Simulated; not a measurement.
# Two runs on CuO

System: CuO (Cccm, 4 atoms in the cell).
Method of run 1: DFT r2SCAN, scalar-relativistic, plane waves, PAW, spin-polarised.

The structure derives from a Materials Project entry. Text and figures count atoms from 1; the logs count them from 0 in places.

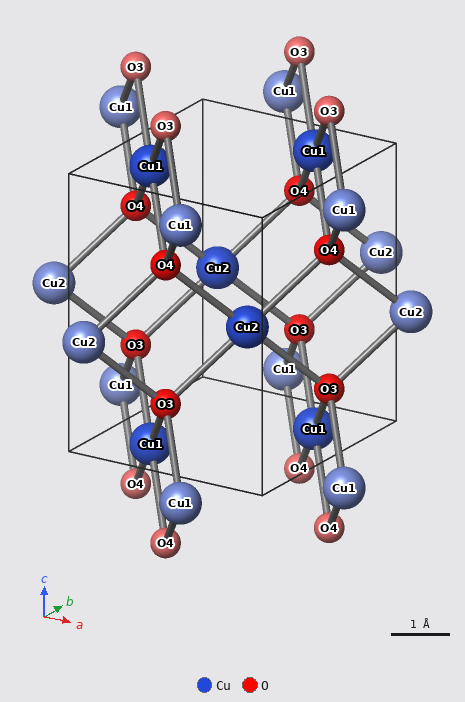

Figure 1. The structure (ball-and-stick view of the cell 2 times as large as that of the calculation, set on its symmetry axes, seen at an oblique angle; neighbours outside the cell are drawn fainter; atoms are numbered from 1 in the order of the input). An atom can appear more than once, as a periodic image.

### Input file, run 1
```yaml
crystal:
  lattice:
    - [1.990968, -2.15355, 0.0]
    - [1.990968, 2.15355, 0.0]
    - [0.0, 0.0, 5.155928]
  atoms:
    - { symbol: Cu, position: [0.0, 0.5, 0.0] }
    - { symbol: Cu, position: [0.5, 0.0, 0.5] }
    - { symbol: O, position: [0.5, 0.5, 0.25] }
    - { symbol: O, position: [0.5, 0.5, 0.75] }
basis:
  ecutwfc: 500
kpoints:
  mp_grid: { grid: [14, 14, 8] }
hamiltonian:
  xc: r2scan
scf:
  occupations: { method: gaussian, width: 0.1 }
  lower_state_search: "off"
output:
  forces: true
  stress: true
  eigenvalues: true
magnetization:
  spin_polarized: true
  initial_magnetization: 3.5
  spin_locking: { lock_magnetization: hard }
```

Command:
```bash
dft run input.yaml --threads 1 --pin off --max-ram 2560MiB --backend cpu --events-out ev --progress --plain --runs-dir out
```

Hardware: 1 thread of AMD EPYC (Zen 3), 32 GiB of memory available, shared host.

### Output, shortened to warnings, some set-up lines, iterations and results (run 1)
```
Warning: This run holds its total moment fixed (magnetization.spin_locking.lock_magnetization: hard) and mixes its density by anderson or broyden (scf.mixing.algorithm, typed or taken by auto). Slabs with a fixed moment have converged under broyden above another state at the same moment, at the default mixing steps and at smaller ones, and under scf.lower_state_search: standard, light or off a …
Warning: output.stress: scf.convergence.dr2_threshold = 1e-7 eV (the SCF's general default) is looser than the 4e-10 eV advised for a printed stress (1e-10 eV for each atom of the cell: 4). What an SCF threshold leaves in a stress goes as its square root, and in the free energy as the threshold itself, and one threshold admits the most on a small cell: of the crystals measured, under no hybrid …
Basis set: ecut = 500 eV, 1151 PW (Γ), exchange–correlation on 96×96×160 points (64 copies of the dense FFT grid, shifted against one another)
Symmetry: 8 space group operations
k-points: 285 of 1568
Initial density: superposition of atomic densities (chi_scale 0.1, normalization cell, long waves kept (reshape's long-wave potential 0.00 eV rms))
[...]
SCF iter   1: F=—  HF=-14392.305639 eV  |F-HF|=—  |Δ(HF+E_count)|=         —  Δρ=4.33e-2 (↑1.65e-2 ↓4.33e-2)  dr2=3.72e-1  dr2_τ=2.99e-2  dr2_m=1.44e-1  M=3.500 μB ∫|m|=3.500 …
SCF iter   2: F=—  HF=-14392.845999 eV  |F-HF|=—  |Δ(HF+E_count)|=   5.40e-1  Δρ=2.72e-2 (↑2.24e-2 ↓2.72e-2)  dr2=4.59e-1  dr2_τ=3.98e-3  dr2_m=1.08e-2  M=3.500 μB ∫|m|=3.501 …
SCF iter   3: F=—  HF=-14393.075944 eV  |F-HF|=—  |Δ(HF+E_count)|=   2.30e-1  Δρ=2.11e-2 (↑1.95e-2 ↓2.11e-2)  dr2=3.30e-1  dr2_τ=2.57e-3  dr2_m=1.99e-3  M=3.500 μB ∫|m|=3.502 …
SCF iter   4: F=—  HF=-14393.591812 eV  |F-HF|=—  |Δ(HF+E_count)|=   5.16e-1  Δρ=1.51e-2 (↑6.11e-3 ↓1.51e-2)  dr2=1.40e-1  dr2_τ=6.73e-4  dr2_m=1.47e-2  M=3.500 μB ∫|m|=3.509 …
SCF iter   5: F=—  HF=-14393.580752 eV  |F-HF|=—  |Δ(HF+E_count)|=   1.11e-2  Δρ=8.13e-3 (↑4.61e-3 ↓8.13e-3)  dr2=6.18e-2  dr2_τ=2.79e-4  dr2_m=3.51e-3  M=3.500 μB ∫|m|=3.512 …
[... 7 lines ...]
SCF iter  13: F=—  HF=-14393.601977 eV  |F-HF|=—  |Δ(HF+E_count)|=   2.25e-5  Δρ=4.91e-5 (↑2.82e-5 ↓4.91e-5)  dr2=1.30e-6  dr2_τ=1.85e-8  dr2_m=1.62e-7  M=3.500 μB ∫|m|=3.509 …
SCF iter  14: F=—  HF=-14393.601976 eV  |F-HF|=—  |Δ(HF+E_count)|=   1.36e-6  Δρ=2.23e-5 (↑1.84e-5 ↓2.23e-5)  dr2=2.70e-7  dr2_τ=4.62e-9  dr2_m=1.34e-8  M=3.500 μB ∫|m|=3.509 …
SCF iter  15: F=—  HF=-14393.601977 eV  |F-HF|=—  |Δ(HF+E_count)|=   1.42e-6  Δρ=1.97e-5 (↑1.28e-5 ↓1.97e-5)  dr2=1.68e-7  dr2_τ=3.04e-9  dr2_m=1.76e-8  M=3.500 μB ∫|m|=3.509 …
SCF iter  16: F=-14393.601978 eV  HF=-14393.601978 eV  |F-HF|=4.92e-8  |Δ(HF+E_count)|=   9.48e-7  Δρ=9.77e-6 (↑6.16e-6 ↓9.77e-6)  dr2=4.06e-8  dr2_τ=4.76e-10  dr2_m=4.19e-9  …
SCF 1 converged in 16 iterations: F = -14393.601978 eV  dr2 = 4.06e-8
this state was not tested for a lower state beside it, because the mixer in use, unlike msr1, does not test its closes by its own steps (another_mixer; see scf.mixing.algorithm and scf.lower_state_search)
SCF converged after 16 iterations
Magnetization: 3.5000 μB (26.7500 up, 23.2500 down)
Absolute magnetization: 3.5083 μB (∫|ρ↑−ρ↓|, with the PAW one-centre terms)
Spin contamination: 0.0092 ħ² per cell (⟨S²⟩ above its minimum at these occupations)
Per-site moments (μB) at R_I (Å): [(0.8913885379719283, 0.8053693978757361), (0.8913885379719276, 0.8053693978757362), (0.5871080425151781, 0.8053693978757362), (0.5871080425151782, 0.8053693978757361)]
Free energy (F): -14393.601978 eV
Harris-Foulkes:  -14393.601978 eV  (|F-HF|=4.92e-8)
Internal energy: -14393.583517 eV  (E = F + TS)
E sigma→0 (E₀):  -14393.592747 eV
Entropy (-TS):   -0.018461 eV (-4.615 meV/atom)
Fermi energy:    11.560308 (↑ 14.342323, ↓ 8.778292) eV
--- Per-component energies (eV) ---
  E_band       = -1026.410263
  E_kinetic    = 939.382278
  E_local      = -10092.792043  (includes V_loc(G=0)·N_el)
  E_nonlocal   = 864.996517
  E_hartree    = 4348.708362
  E_xc         = -311.789115
  E_vxc        = -455.806362  (∫ρ·V_xc dr)
  E_paw        = -3652.522041  (= ΣΔE_a)
  E_vpaw       = -1010.067044  (= ΣTr[D̂ρ^β])
  E_aug_tail   = 0.002437  (compensation charges beyond the density's cutoff)
  E_vtau       = 30.469785  (kinetic-family band-sum trace: ∫τ·v_τ [+ j·A + Jᵃ·Aᵃ] dr)
  E_ewald      = -6488.903815
  E_core_change = -0.666098  (= ΣΔE_core)
  E_smearing   = -0.018461  (= −TS)
  E_closure    = -0.000000  (closes the sum)
  Σ components = -14393.601978   (vs F -14393.601978, Δ=0.00e0)
--- Forces (eV/Å), atoms counted from 1 ---
  atom   1  Cu    -0.00000000     0.00000000     0.00000000
  atom   2  Cu     0.00000000    -0.00000000     0.00000000
  atom   3  O      0.00000000     0.00000000    -0.00000000
  atom   4  O      0.00000000    -0.00000000     0.00000000
  max |Σ_I F_I| component: 1.89e-29 eV/Å
--- Stress (GPa, compression-positive) ---
        4.540726       0.000000      -0.000000
       -0.000000       0.021122       0.000000
       -0.000000       0.000000       4.812120
  P = ⅓ Tr σ = 3.1247 GPa (31.247 kbar)
```

For run 2 the input was changed thus:
```diff
-  initial_magnetization: 3.5
+  initial_magnetization: 4.0
```

Predict how the results change.

The total moment is fixed by the input in run 1 and run 2, so the state need not be the lowest. With the same functional and potentials, run 2 lies 351.1 meV per atom higher. The net moment of the cell goes from 3.50 to 4.00 μB. The pressure goes from 3.12 to 5.91 GPa. The SCF takes 17 iterations against 16.

### Output, shortened to warnings, some set-up lines, iterations and results (run 2)
```
Warning: This run holds its total moment fixed (magnetization.spin_locking.lock_magnetization: hard) and mixes its density by anderson or broyden (scf.mixing.algorithm, typed or taken by auto). Slabs with a fixed moment have converged under broyden above another state at the same moment, at the default mixing steps and at smaller ones, and under scf.lower_state_search: standard, light or off a …
Warning: output.stress: scf.convergence.dr2_threshold = 1e-7 eV (the SCF's general default) is looser than the 4e-10 eV advised for a printed stress (1e-10 eV for each atom of the cell: 4). What an SCF threshold leaves in a stress goes as its square root, and in the free energy as the threshold itself, and one threshold admits the most on a small cell: of the crystals measured, under no hybrid …
Basis set: ecut = 500 eV, 1151 PW (Γ), exchange–correlation on 96×96×160 points (64 copies of the dense FFT grid, shifted against one another)
Symmetry: 8 space group operations
k-points: 285 of 1568
Initial density: superposition of atomic densities (chi_scale 0.1, normalization cell, long waves kept (reshape's long-wave potential 0.00 eV rms))
[...]
SCF iter   1: F=—  HF=-14390.801578 eV  |F-HF|=—  |Δ(HF+E_count)|=         —  Δρ=4.39e-2 (↑2.47e-2 ↓4.39e-2)  dr2=6.47e-1  dr2_τ=3.14e-2  dr2_m=1.34e-1  M=4.000 μB ∫|m|=4.000 …
SCF iter   2: F=—  HF=-14391.500348 eV  |F-HF|=—  |Δ(HF+E_count)|=   6.99e-1  Δρ=2.81e-2 (↑2.42e-2 ↓2.81e-2)  dr2=5.78e-1  dr2_τ=4.14e-3  dr2_m=1.07e-2  M=4.000 μB ∫|m|=4.002 …
SCF iter   3: F=—  HF=-14391.807975 eV  |F-HF|=—  |Δ(HF+E_count)|=   3.08e-1  Δρ=1.94e-2 (↑1.94e-2 ↓1.87e-2)  dr2=3.39e-1  dr2_τ=2.24e-3  dr2_m=9.13e-4  M=4.000 μB ∫|m|=4.002 …
SCF iter   4: F=—  HF=-14392.190223 eV  |F-HF|=—  |Δ(HF+E_count)|=   3.82e-1  Δρ=1.54e-2 (↑5.67e-3 ↓1.54e-2)  dr2=1.43e-1  dr2_τ=7.26e-4  dr2_m=1.79e-2  M=4.000 μB ∫|m|=4.007 …
SCF iter   5: F=—  HF=-14392.166830 eV  |F-HF|=—  |Δ(HF+E_count)|=   2.34e-2  Δρ=8.01e-3 (↑4.95e-3 ↓8.01e-3)  dr2=6.08e-2  dr2_τ=3.22e-4  dr2_m=3.67e-3  M=4.000 μB ∫|m|=4.008 …
[... 8 lines ...]
SCF iter  14: F=—  HF=-14392.197680 eV  |F-HF|=—  |Δ(HF+E_count)|=   5.07e-7  Δρ=3.39e-5 (↑2.80e-5 ↓3.39e-5)  dr2=5.80e-7  dr2_τ=1.38e-8  dr2_m=3.06e-8  M=4.000 μB ∫|m|=4.006 …
SCF iter  15: F=—  HF=-14392.197683 eV  |F-HF|=—  |Δ(HF+E_count)|=   3.29e-6  Δρ=3.52e-5 (↑1.76e-5 ↓3.52e-5)  dr2=5.34e-7  dr2_τ=7.70e-9  dr2_m=5.90e-8  M=4.000 μB ∫|m|=4.006 …
SCF iter  16: F=—  HF=-14392.197684 eV  |F-HF|=—  |Δ(HF+E_count)|=   1.03e-6  Δρ=1.13e-5 (↑8.94e-6 ↓1.13e-5)  dr2=4.47e-8  dr2_τ=7.55e-10  dr2_m=2.48e-9  M=4.000 μB …
SCF iter  17: F=-14392.197684 eV  HF=-14392.197684 eV  |F-HF|=1.06e-7  |Δ(HF+E_count)|=   2.62e-7  Δρ=5.50e-6 (↑4.54e-6 ↓5.50e-6)  dr2=1.15e-8  dr2_τ=1.97e-10  dr2_m=5.99e-10 …
SCF 1 converged in 17 iterations: F = -14392.197684 eV  dr2 = 1.15e-8
this state was not tested for a lower state beside it, because the mixer in use, unlike msr1, does not test its closes by its own steps (another_mixer; see scf.mixing.algorithm and scf.lower_state_search)
SCF converged after 17 iterations
Magnetization: 4.0000 μB (27.0000 up, 23.0000 down)
Absolute magnetization: 4.0056 μB (∫|ρ↑−ρ↓|, with the PAW one-centre terms)
Spin contamination: 0.0114 ħ² per cell (⟨S²⟩ above its minimum at these occupations)
Per-site moments (μB) at R_I (Å): [(0.9482440823688029, 0.8053693978757361), (0.9482440823688043, 0.8053693978757362), (0.6859938564228694, 0.8053693978757362), (0.6859938564228691, 0.8053693978757361)]
Free energy (F): -14392.197684 eV
Harris-Foulkes:  -14392.197684 eV  (|F-HF|=1.06e-7)
Internal energy: -14392.181520 eV  (E = F + TS)
E sigma→0 (E₀):  -14392.189602 eV
Entropy (-TS):   -0.016164 eV (-4.041 meV/atom)
Fermi energy:    11.491865 (↑ 14.344768, ↓ 8.638961) eV
--- Per-component energies (eV) ---
  E_band       = -1033.491780
  E_kinetic    = 938.858544
  E_local      = -10079.607642  (includes V_loc(G=0)·N_el)
  E_nonlocal   = 861.881769
  E_hartree    = 4337.530004
  E_xc         = -311.861756
  E_vxc        = -455.955735  (∫ρ·V_xc dr)
  E_paw        = -3649.414963  (= ΣΔE_a)
  E_vpaw       = -1004.227869  (= ΣTr[D̂ρ^β])
  E_aug_tail   = 0.002437  (compensation charges beyond the density's cutoff)
  E_vtau       = 30.498541  (kinetic-family band-sum trace: ∫τ·v_τ [+ j·A + Jᵃ·Aᵃ] dr)
  E_ewald      = -6488.903815
  E_core_change = -0.666098  (= ΣΔE_core)
  E_smearing   = -0.016164  (= −TS)
  E_closure    = -0.000000  (closes the sum)
  Σ components = -14392.197684   (vs F -14392.197684, Δ=0.00e0)
--- Forces (eV/Å), atoms counted from 1 ---
  atom   1  Cu     0.00000000     0.00000000    -0.00000000
  atom   2  Cu    -0.00000000    -0.00000000     0.00000000
  atom   3  O      0.00000000     0.00000000    -0.00000000
  atom   4  O      0.00000000    -0.00000000     0.00000000
  max |Σ_I F_I| component: 1.26e-29 eV/Å
--- Stress (GPa, compression-positive) ---
        7.723218      -0.000000       0.000000
       -0.000000       1.879287       0.000000
        0.000000       0.000000       8.114090
  P = ⅓ Tr σ = 5.9055 GPa (59.055 kbar)
```

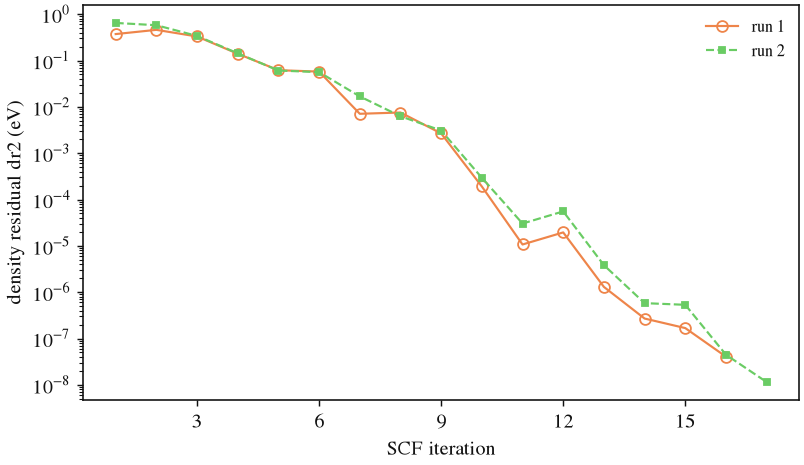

Figure 2. Convergence of the two runs: density residual dr2 against the SCF iteration. Run 1 takes 16 iterations in all, and run 2 takes 17.

### The two runs side by side

| quantity | run 1 | run 2 |
| --- | --- | --- |
| outcome | converged | converged |
| free energy per atom (eV) | −3598.4005 | −3598.0494 |
| energy per atom, smearing taken to zero (eV) | −3598.3982 | −3598.0474 |
| gap on the mesh (eV) | 0.00 | 0.00 |
| net moment of the cell (μB) | 3.50 | 4.00 |
| absolute moment of the cell (μB) | 3.51 | 4.01 |
| pressure (GPa) | 3.12 | 5.91 |
| largest force (eV/Å) | 0.000 | 0.000 |
| SCF iterations | 16 | 17 |
| irreducible k-points | 285 | 285 |
| plane waves at Γ | 1151 | 1151 |
| wall time (shared host) | 3.5 min | 3.7 min |

For both runs: Warnings: the fixed-moment state was not checked against others; the state was not tested for a lower one; the SCF threshold is looser than advised for the printed stress.
